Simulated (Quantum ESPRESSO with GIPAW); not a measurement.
# ¹³C powder pattern of Al₄C₃ at rest

Al₄C₃ (space group R3̄m, No. 166). GIPAW with PBEsol, as programmed for Quantum ESPRESSO, gave the shielding tensors, after the atoms had been relaxed in the given cell. Shifts (zero: tetramethylsilane) follow from the shieldings by a line fitted to 5 measured values of other solids, which scatter about it by 0.8 ppm. The plot shows what one of the C sites, C(1), would give in a powder that doesn't spin, from the shielding tensor alone; couplings to other nuclei are left out, and 0.52 ppm of broadening is added.

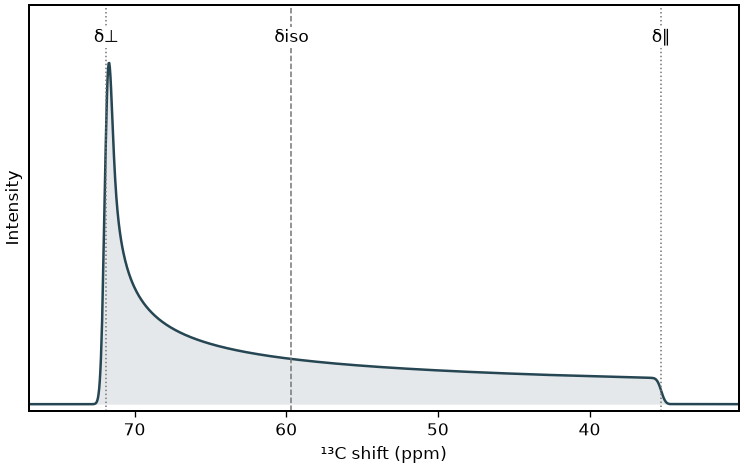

C(1) has six Al at 2.16 Å. Two of the three principal shifts coincide, so the pattern has one high edge at δ⊥ = 71.9 ppm, where the field lies across the unique axis, and runs out at δ∥ = 35.3 ppm, where it lies along it. Far more crystallites have the axis across the field than along it, which is why the edge at δ⊥ is the high one. The span is 36.6 ppm. Fast spinning at the magic angle would gather all this into one line at the mean, 59.7 ppm.

Unless a measurement is named, the values are calculated.

Measured cost of this study's runs, whether or not they are used above (PBEsol, Al4C3, 7 atoms, k-mesh 10×10×10, cutoff 55 Ry), all on 4 MPI ranks of Arm Neoverse V2, shared host:

| program | run | wall time |
| --- | --- | --- |
| Quantum ESPRESSO's pw.x | SCF | 6.2 min |
| Quantum ESPRESSO's gipaw.x | NMR shieldings | 48 min |

Each time is that of one step. Some steps read the files of earlier runs, which need not all be listed here.

[This study's Quantum ESPRESSO runs used a patched development version (8.0dev).]
